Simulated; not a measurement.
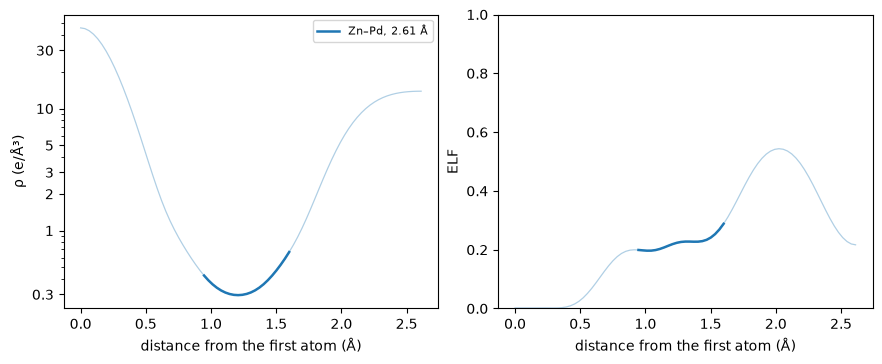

*ZnPd. Valence electron density and ELF along straight lines between neighbouring atoms. Thin, pale parts lie inside the atomic spheres.*

Space group Pm-3m.

All numbers below come from an electronic-structure code, DFT PBEsol, scalar-relativistic, plane waves, PAW.

The density is the valence pseudo-density of a PAW calculation; it isn't the true density close to the nuclei.

Q: What can be read from the curves?

A: Zn–Pd (2.61 Å): the density is about 0.31 e/Å³ at the midpoint; the ELF is about 0.25 at the midpoint: no localised pair shows between them.

Cost: the PBEsol cell relaxation behind this (2 atoms in its input) took 14 s of wall time on one thread of Arm Neoverse V1, with a peak memory of 0.36 GiB. The host was shared with other jobs. The program was a development build.
